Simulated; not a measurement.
# Single-point calculation, with input and output: KCoF3

KCoF3 (5 atoms in the cell), computed with DFT PBE+U, scalar-relativistic, plane waves, PAW, Ueff = 3.3 eV on Co d, spin-polarised.

The structure derives from an entry of the Crystallography Open Database. Figures and captions count atoms from 1; the log counts them from 0 in places.

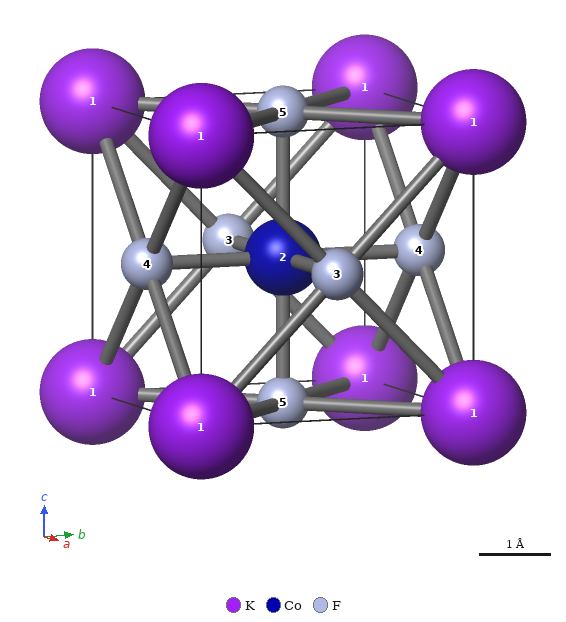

**Figure 1.** The input geometry (ball-and-stick view of the cell of the calculation, seen slightly off an axis; atoms are numbered from 1 in the order of the input).

Summary

| quantity | value |
| --- | --- |
| outcome | converged |
| space group (tolerance 0.01 Å) | Pm-3m (221) |
| electrons treated | 47 |
| free energy | −9091.1981 eV |
| Fermi energy | 6.206 eV |
| gap on the k-point mesh | 2.98 eV |
| net moment of the cell | 3.00 μB |
| integrated absolute moment | 3.02 μB |
| pressure | 0.00 GPa |
| largest force (length of the vector) | under 0.001 eV/Å |
| hardware | 4 threads of Arm Neoverse V1, 24 GiB of memory available, shared host |
| wall time | 5.4 s (CPU time 20 s) |
| peak memory | 0.49 GiB |

Notes

Warnings of the run: the occupation matrices lower the symmetry.

Input
```yaml
crystal:
  lattice:
    - [4.145578181, 0.0, 0.0]
    - [0.0, 4.145578181, 0.0]
    - [0.0, 0.0, 4.145578181]
  atoms:
    - { symbol: K, position: [0.0, 0.0, 0.0] }
    - { symbol: Co, position: [0.5, 0.5, 0.5], spin: 2.89 }
    - { symbol: F, position: [0.0, 0.5, 0.5] }
    - { symbol: F, position: [0.5, 0.0, 0.5] }
    - { symbol: F, position: [0.5, 0.5, 0.0] }
basis:
  ecutwfc: 420
  ecutrho_ratio: 4
kpoints:
  mp_grid: { grid: [6, 6, 6] }
hamiltonian:
  xc: pbe
  hubbard:
    sites:
      - { species: Co, l: d, u_eff: 3.3, starting_ns: start.occupation_matrices }
    ns_hold: { iters: 6 }
scf:
  occupations: { method: gaussian, width: 0.05 }
  lower_state_search: "off"
output:
  forces: true
  stress: true
  eigenvalues: true
  populations: true
  hubbard: { sites: [{ species: Co, l: d }] }
magnetization:
  spin_polarized: true
```

Run as:
```bash
dft run input.yaml --threads 4 --pin off --max-ram 10240MiB --backend cpu --events-out ev --progress --plain --runs-dir out
```

What the program printed
```
Warning: crystal.symmetry: narrowed to the stabiliser of the occupation matrices — unitary ops 48 → 12; lowered by the specified shell (site 1, l: d); largest admitted image defect 1.1e-15, smallest excluded 6.1e-1 — at a splitting's scale: the group the occupation matrices' own texture admits
K: projections on atomic orbitals take those of the free atom [Ne] 3s2 3p6 4s1, of charge +0.00 (hamiltonian.pseudopotentials.projection_atoms); the dataset's partial waves leave at most 2.3e-7 of an orbital's norm unspanned inside its sphere
Co: projections on atomic orbitals take those of the free atom [Ne] 3s2 3p6 3d7 4s2, of charge +0.00 (hamiltonian.pseudopotentials.projection_atoms); the dataset's partial waves leave at most 1.4e-6 of an orbital's norm unspanned inside its sphere
F: projections on atomic orbitals take those of the free atom [He] 2s2 2p5, of charge +0.00 (hamiltonian.pseudopotentials.projection_atoms); the dataset's partial waves leave at most 1.6e-8 of an orbital's norm unspanned inside its sphere
hamiltonian.hubbard.sites[].starting_ns: atoms 1 take their starting occupation matrices from start.occupation_matrices, whose run converged (SHA-256 )
Engine: dft, aarch64-unknown-linux-gnu
Pseudopotentials: kind: paw
Pseudopotential: K, paw, valence charge 9, recommended cutoff 420 eV (normal), K.paw
Pseudopotential: Co, paw, valence charge 17, recommended cutoff 420 eV (normal), Co.paw
Pseudopotential: F, paw, valence charge 7, recommended cutoff 420 eV (normal), F.paw
Functional definition: PBE
  parameter kappa = 0.804
  parameter beta = 0.06672455060314922
  exchange = pbe_x(kappa = kappa, mu = beta*pi^2/3)
  correlation = pbe_c(beta = beta)
Crystal: 5 atoms, lattice volume = 71.245 Å³
Basis set: ecut = 420 eV, 1357 PW (Γ), exchange–correlation on 60×60×60 points (8 copies of the dense FFT grid, shifted against one another)
Bands: 30, of which v1, the nominal top of the filled ones, is band 24 counted from 1 (23 counted from 0)
Symmetry: 12 space group operations
k-points: 32 of 216
Non-local potential: K, projectors of the file, l = 0: 3, l = 1: 2, l = 2: 2
Non-local potential: Co, projectors of the file, l = 0: 3, l = 1: 2, l = 2: 3, l = 3: 1
Non-local potential: F, projectors of the file, l = 0: 2, l = 1: 2, l = 2: 1
PAW form: soft (Blöchl's): semilocal exchange-correlation on the pseudo side does not see the compensation charge
PAW one-centre angular grid: K, 110 points (default); XC on 64 Gauss nodes
PAW one-centre angular grid: Co, 590 points (default); XC on 64 Gauss nodes
PAW one-centre angular grid: F, 110 points (default); XC on 64 Gauss nodes
Initial density: superposition of atomic densities (chi_scale 0.1, normalization cell, long waves kept (reshape's long-wave potential 0.00 eV rms))
Starting moments: Σ|m| = 2.89 μB on 1 of 5 sites
Initial wavefunctions: pseudopotential atomic-orbital guess
Functional: x = pbe(κ = 0.804, μ = 0.2195149727645171), c = pbe(β = 0.06672455060314922)
SCF iter   1: F=—  HF=-9109.838835 eV  |F-HF|=—  |Δ(HF+E_count)|=         —  Δρ=4.04e-1 (↑1.55e-1 ↓4.04e-1)  dr2=1.68e2  dr2_m=1.34e1  M=0.724 μB ∫|m|=0.739 μB  β_m=0.30  ethr=3.10e-3  ⟨swp⟩=6.7  Hψ=8497  notcnv=0
preconditioner: auto → Kerker (q_TF=auto, 2.546 Å⁻¹)  [metal: Δε(μ)=0.016 eV  Ē_g=14.164 eV  σ=0.050 eV  W_gap=0.18  n_scr=18 (ndim 8)  ℏωp=26.8 eV  f_vac=0.021  D(μ)=10.23/eV (n_scr^D=170)]
spin=Collinear: Kerker preconditioning applied to the charge; magnetization (m = ρ↑ − ρ↓) channel mixes plain (no charge-response kernel on spin).
SCF iter   2: F=—  HF=-9091.970003 eV  |F-HF|=—  |Δ(HF+E_count)|=    1.79e1  Δρ=1.20e-1 (↑4.38e-2 ↓1.20e-1)  dr2=5.04e0  dr2_m=2.20e0  M=3.000 μB ∫|m|=3.011 μB  β_m=1.00  ethr=3.10e-3  ⟨swp⟩=3.9  Hψ=5197  notcnv=0  defer=79
preconditioner: auto → Resta (q_TF=auto, 2.546 Å⁻¹)  ε∞=4.4  [insulator: Δε(μ)=1.985 eV  Ē_g=14.602 eV  σ=0.050 eV  W_gap=1.00  n_scr=18 (ndim 8)  ℏωp=26.8 eV  f_vac=0.017  D(μ)=0.00/eV (n_scr^D=0)  ε∞_Penn≈4.4]
spin=Collinear: Resta preconditioning applied to the charge; magnetization (m = ρ↑ − ρ↓) channel mixes plain (no charge-response kernel on spin).
SCF iter   3: F=—  HF=-9090.494043 eV  |F-HF|=—  |Δ(HF+E_count)|=    1.48e0  Δρ=3.96e-2 (↑3.54e-2 ↓3.96e-2)  dr2=1.63e0  dr2_m=1.23e-2  M=3.000 μB ∫|m|=3.020 μB  β_m=1.00  ethr=3.10e-3  ⟨swp⟩=2.8  Hψ=4377  notcnv=0  defer=131
SCF iter   4: F=—  HF=-9090.871393 eV  |F-HF|=—  |Δ(HF+E_count)|=   3.77e-1  Δρ=1.51e-2 (↑1.51e-2 ↓1.17e-2)  dr2=3.29e-1  dr2_m=1.01e-2  M=3.000 μB ∫|m|=3.017 μB  β_m=0.30  ethr=3.10e-3  ⟨swp⟩=3.0  Hψ=4377  notcnv=0  defer=133
Mixer restart at iter 4: flushing history
spin-set hold released at iteration 4 (site moments contracting): the magnetisation degrees of freedom join the quasi-Newton model from the next iteration; the mixer history was flushed
SCF iter   5: F=—  HF=-9090.968590 eV  |F-HF|=—  |Δ(HF+E_count)|=   9.72e-2  Δρ=5.80e-3 (↑5.80e-3 ↓5.74e-3)  dr2=9.18e-2  dr2_m=4.39e-3  M=3.000 μB ∫|m|=3.020 μB  β_m=0.47  ethr=7.01e-4  ⟨swp⟩=2.5  Hψ=3987  notcnv=0  defer=130
SCF iter   6: F=—  HF=-9091.176483 eV  |F-HF|=—  |Δ(HF+E_count)|=   2.08e-1  Δρ=3.12e-3 (↑3.10e-3 ↓3.12e-3)  dr2=3.36e-2  dr2_m=9.27e-4  M=3.000 μB ∫|m|=3.021 μB  β_m=0.58  ethr=1.95e-4  ⟨swp⟩=2.5  Hψ=4000  notcnv=0  defer=131
SCF iter   7: F=—  HF=-9091.198423 eV  |F-HF|=—  |Δ(HF+E_count)|=   2.19e-2  Δρ=1.03e-3 (↑1.02e-3 ↓1.03e-3)  dr2=4.82e-3  dr2_m=2.21e-5  M=3.000 μB ∫|m|=3.021 μB  β_m=0.58  ethr=7.16e-5  ⟨swp⟩=2.8  Hψ=3723  notcnv=0  defer=130
Mixer restart at iter 7: flushing history
SCF iter   8: F=—  HF=-9091.198147 eV  |F-HF|=—  |Δ(HF+E_count)|=         —  Δρ=5.51e-4 (↑4.55e-4 ↓5.51e-4)  dr2=9.83e-4  dr2_m=7.59e-6  M=3.000 μB ∫|m|=3.021 μB  β_m=0.58  ethr=1.03e-5  ⟨swp⟩=2.0  Hψ=2857  notcnv=0  defer=130
SCF iter   9: F=—  HF=-9091.198156 eV  |F-HF|=—  |Δ(HF+E_count)|=   9.14e-6  Δρ=3.44e-4 (↑3.17e-4 ↓3.44e-4)  dr2=4.12e-4  dr2_m=3.36e-6  M=3.000 μB ∫|m|=3.021 μB  β_m=0.79  ethr=2.09e-6  ⟨swp⟩=2.0  Hψ=2249  notcnv=0  defer=130
SCF iter  10: F=—  HF=-9091.198177 eV  |F-HF|=—  |Δ(HF+E_count)|=   2.14e-5  Δρ=2.48e-4 (↑2.20e-4 ↓2.48e-4)  dr2=9.75e-5  dr2_m=1.40e-6  M=3.000 μB ∫|m|=3.021 μB  β_m=0.68  ethr=8.76e-7  ⟨swp⟩=2.1  Hψ=2802  notcnv=0  defer=130
SCF iter  11: F=—  HF=-9091.198147 eV  |F-HF|=—  |Δ(HF+E_count)|=   3.01e-5  Δρ=5.91e-5 (↑4.91e-5 ↓5.91e-5)  dr2=2.75e-6  dr2_m=2.83e-7  M=3.000 μB ∫|m|=3.021 μB  β_m=0.84  ethr=2.07e-7  ⟨swp⟩=2.1  Hψ=2862  notcnv=0  defer=129
SCF iter  12: F=—  HF=-9091.198150 eV  |F-HF|=—  |Δ(HF+E_count)|=   2.59e-6  Δρ=3.24e-5 (↑3.11e-5 ↓3.24e-5)  dr2=1.16e-6  dr2_m=6.39e-8  M=3.000 μB ∫|m|=3.021 μB  β_m=0.76  ethr=5.85e-9  ⟨swp⟩=2.0  Hψ=3293  notcnv=0  defer=129
iter 13 met the thresholds in force, and the SCF goes on: an eigenvalue changes by 2.18 meV, over its tolerance of 0.50 meV (output.eigenvalues, Limitations)
SCF iter  13: F=-9091.198150 eV  HF=-9091.198150 eV  |F-HF|=4.21e-8  |Δ(HF+E_count)|=   3.92e-7  Δρ=1.08e-5 (↑5.52e-6 ↓1.08e-5)  dr2=9.61e-8  dr2_m=1.44e-8  M=3.000 μB ∫|m|=3.021 μB  β_m=0.80  ethr=2.13e-10  ⟨swp⟩=9.4  Hψ=9726  notcnv=0
iter 14 met the thresholds in force, and the SCF goes on: an eigenvalue changes by 0.31 meV, over its tolerance of 0.07 meV (output.eigenvalues, Limitations)
SCF iter  14: F=-9091.198150 eV  HF=-9091.198150 eV  |F-HF|=9.80e-9  |Δ(HF+E_count)|=   4.31e-8  Δρ=6.00e-6 (↑2.54e-6 ↓6.00e-6)  dr2=1.64e-8  dr2_m=4.72e-9  M=3.000 μB ∫|m|=3.021 μB  β_m=1.00  ethr=2.04e-10  ⟨swp⟩=2.0  Hψ=6867  notcnv=0
Mixer restart at iter 14: flushing history
SCF iter  15: F=-9091.198150 eV  HF=-9091.198150 eV  |F-HF|=1.30e-8  |Δ(HF+E_count)|=   2.26e-8  Δρ=3.94e-6 (↑3.00e-6 ↓3.94e-6)  dr2=1.45e-8  dr2_m=1.51e-9  M=3.000 μB ∫|m|=3.021 μB  ethr=3.50e-11  ⟨swp⟩=2.3  Hψ=5943  notcnv=0
SCF 1 converged in 15 iterations: F = -9091.198150 eV  dr2 = 1.45e-8
  greatest PAW one-centre occupation: 1.004 electrons in one spin orbital (limit 2), on the Co atom at site 1 (counted from 0), in its partial waves of l = 1
```

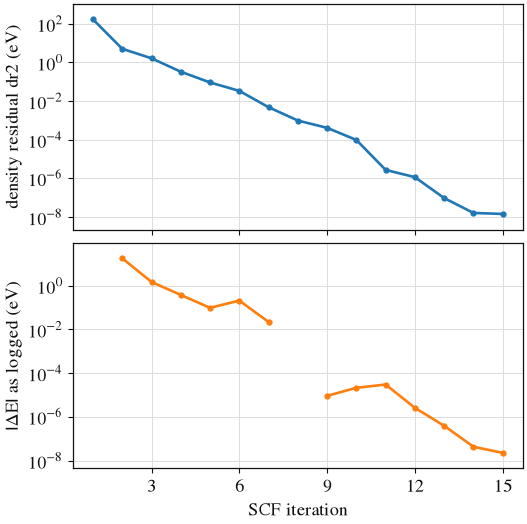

**Figure 2.** Convergence of the self-consistent field: density residual dr2 and size of the energy change against the SCF iteration. The residual falls at every step.

```
SCF converged after 15 iterations
an eigenvalue changed by more than its tolerance at an iteration that met the thresholds in force, so the SCF went on 2 times, its first undamped step at iteration 14: the last check found none over its tolerance
Magnetization: 3.0000 μB (25.0000 up, 22.0000 down)
Absolute magnetization: 3.0183 μB (∫|ρ↑−ρ↓|, with the PAW one-centre terms)
Spin contamination: 0.0026 ħ² per cell (⟨S²⟩ above its minimum at these occupations)
Per-site moments (μB) at R_I (Å): [(-0.0004030633460603649, 1.2091886580361884), (2.6389884899827343, 0.8550254998312501), (0.05498697517207675, 0.8550254998312501), (0.054986975172077124, 0.8550254998312501), (0.05498697517207705, 0.8550254998312501)]
Free energy (F): -9091.198150 eV
Harris-Foulkes:  -9091.198150 eV  (|F-HF|=1.30e-8)
Internal energy: -9091.198150 eV  (E = F + TS)
E sigma→0 (E₀):  -9091.198150 eV
Fermi energy:    6.206298 eV
--- Per-component energies (eV) ---
  E_band       = -635.260511
  E_kinetic    = 1312.264938
  E_local      = -6554.324533  (includes V_loc(G=0)·N_el)
  E_nonlocal   = 701.015025
  E_hartree    = 2653.536675
  E_xc         = -528.972296
  E_vxc        = -670.550633  (∫ρ·V_xc dr)
  E_hubbard    = 0.342260  (on-site DFT+U / exact-exchange correction)
  E_vhub       = -11.191269  (the Hubbard potential's part of the band-sum identity)
  E_paw        = -2902.459587  (= ΣΔE_a)
  E_vpaw       = -719.559001  (= ΣTr[D̂ρ^β])
  E_aug_tail   = 0.006400  (compensation charges beyond the density's cutoff)
  E_ewald      = -3772.607030
  E_smearing   = -0.000000  (= −TS)
  E_closure    = 0.000000  (closes the sum)
  Σ components = -9091.198150   (vs F -9091.198150, Δ=0.00e0)
--- Specified on-site occupations, and those of the state reported ---
  electrons in the specified blocks: 7.2025 specified, 7.1974 found
  site 1 (l=d) ↓: largest change of an orbital's occupation 0.0053; electrons 2.2113 specified, 2.2059 found; spectral distance 0.0035
  site 1 (l=d) ↑: largest change of an orbital's occupation 0.0001; electrons 4.9912 specified, 4.9915 found; spectral distance 0.0002
--- Forces (eV/Å), atoms counted from 1 ---
  atom   1  K     -0.00000000     0.00000000    -0.00000000
  atom   2  Co     0.00000000     0.00000000     0.00000000
  atom   3  F      0.00000000    -0.00000000     0.00000000
  atom   4  F      0.00000000    -0.00000000     0.00000000
  atom   5  F      0.00000000     0.00000000     0.00000000
  max |Σ_I F_I| component: 2.39e-28 eV/Å
--- Stress (GPa, compression-positive) ---
        0.000934      -0.031583       0.031583
       -0.031583       0.000934       0.031583
        0.031583       0.031583       0.000934
  P = ⅓ Tr σ = 0.0009 GPa (0.009 kbar)
--- Band table (eV; the first three rows and the last of 64) ---
  k-point 0 ↑: bands = ["-90.9839", "-54.7240", "-54.0249", "-54.0249", "-22.9687", "-17.1665", "-16.7197", "-16.7197", "-6.4521", "-6.4419", "-6.4419", "0.3857", "0.4170", "0.4170", "0.7637", "1.4814", "1.4814", "2.0911", "2.0911", "2.2165", "2.2165", "2.2516", "2.3629", "2.3922", "2.3922", "8.6516", "12.8694", "12.8694", "14.3955", "15.0867"]
  k-point 1 ↑: bands = ["-90.9839", "-54.7240", "-54.0250", "-54.0249", "-22.9651", "-17.1389", "-16.7313", "-16.7183", "-6.4504", "-6.4388", "-6.4344", "-0.1751", "0.3853", "0.4370", "0.7081", "1.4645", "1.6564", "1.6900", "1.8957", "2.1790", "2.2929", "2.3030", "2.5323", "2.6381", "2.7292", "9.1268", "13.0571", "13.0706", "14.5177", "15.0807"]
  k-point 2 ↑: bands = ["-90.9840", "-54.7241", "-54.0252", "-54.0249", "-22.9578", "-17.0802", "-16.7566", "-16.7154", "-6.4540", "-6.4255", "-6.4193", "-0.8969", "0.3678", "0.4974", "0.5941", "1.2332", "1.5176", "1.5816", "1.7642", "2.0896", "2.2652", "2.2694", "2.8172", "3.0989", "3.1049", "10.3187", "12.9586", "13.4962", "15.0478", "15.0824"]
  k-point 31 ↓: bands = ["-87.6181", "-51.1355", "-50.8787", "-50.8787", "-22.9358", "-16.6663", "-16.6646", "-16.6646", "-6.5718", "-6.5683", "-6.5683", "-1.0055", "0.6662", "0.6662", "1.0601", "1.0601", "1.2020", "2.8109", "2.8109", "2.8198", "4.7104", "4.7104", "8.3031", "9.7049", "9.7049", "12.8305", "12.8406", "12.8406", "15.8429", "15.9361"]
Occupation matrices written to [file]
--- Löwdin populations: 5 sites ---
  site symbol       q [e]    m [muB]
     0      K      8.1849     0.0004
     1     Co     15.5936     2.7875
     2      F      7.6845     0.0678
     3      F      7.6845     0.0678
     4      F      7.6845     0.0678
  spilling = 0.003576 (of n_electrons = 47.000000)
--- Occupation matrices: 1 shell (run DFT+U table (all-electron-ortho-atomic); ε = 5.47e-3) ---
  Co1 d_3D: site group Oh (m-3m)
  Co1 d_3D up     Tr n = 4.9915  λ = 0.997 0.997 0.999 0.999 0.999  [5× z2 0.20 (T2g 0.60) T2g(0.60)]
  Co1 d_3D dn     Tr n = 2.2059  λ = 0.036 0.087 0.087 0.998 0.998  [xz 0.33 (T2g 1.00) T2g(1.00) | 2× z2 0.48 (Eg 0.95) Eg(0.95) | 2× xz 0.32 (T2g 0.95) T2g(0.95)]
  specified occupation → Co1 d_3D up: matrix, ‖Δ‖_F = 0.0002, Tr Δ = -0.0004, displaced = 0.0002, d_λ = 0.0002; orbital distance = 0.0000
  specified occupation → Co1 d_3D dn: matrix, ‖Δ‖_F = 0.0088, Tr Δ = +0.0054, displaced = 0.0091, d_λ = 0.0035; orbital distance = 0.0089
  Tr n, λ and their labels are of the run-group-symmetrised matrices; stabiliser: 12 of 96 elements of G0×{1,Θ} (closed), max defect 2.9e-15 at τ = 1.2e-3
```

File populations.tsv
```
# site	symbol	l	j	q_up	q_dn
# orbitals = lowdin
# n_electrons = 47.000000
# spilling = 0.003576
# projection_atom_K: [Ne] 3s2 3p6 4s1
# projection_atom_Co: [Ne] 3s2 3p6 3d7 4s2
# projection_atom_F: [He] 2s2 2p5
0	K	0_3S	-	0.994519	0.994481
0	K	0_4S	-	0.104261	0.104136
0	K	1_3P	-	2.993860	2.993646
1	Co	0_3S	-	0.995696	0.995909
1	Co	0_4S	-	0.203464	0.184085
1	Co	1_3P	-	2.999183	2.998920
1	Co	2_3D	-	4.992179	2.224135
2	F	0_2S	-	0.968640	0.960429
2	F	1_2P	-	2.907495	2.847913
3	F	0_2S	-	0.968640	0.960429
3	F	1_2P	-	2.907495	2.847913
4	F	0_2S	-	0.968640	0.960429
4	F	1_2P	-	2.907495	2.847913
```

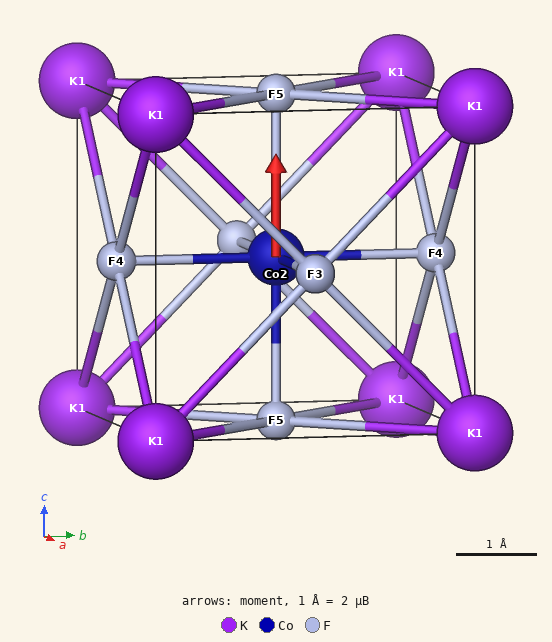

**Figure 3.** Magnetic moments of the sites as red arrows (ball-and-stick view of the cell of the calculation, seen slightly off an axis; atoms are numbered from 1 in the order of the input); small moments hardly show. The run is collinear, so the axis drawn is arbitrary. Site moments: Co2 (2.64 μB); all 3 F atoms (0.05 μB). They are counted near the atoms and needn't add up to the moment of the cell.

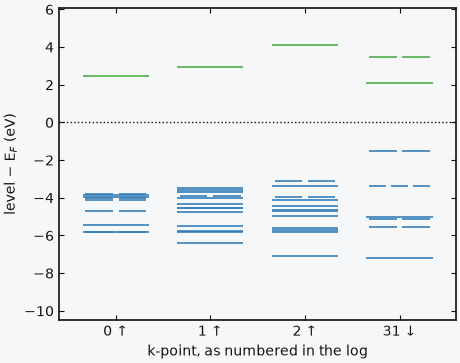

**Figure 4.** Kohn–Sham levels near the Fermi level (dotted) at the few k-points that the log prints; levels within 0.02 eV of each other stand side by side. Among these points the highest filled and lowest empty levels are 3.59 eV apart; the gap on the full mesh, 2.98 eV, has an edge at a point that isn't printed.
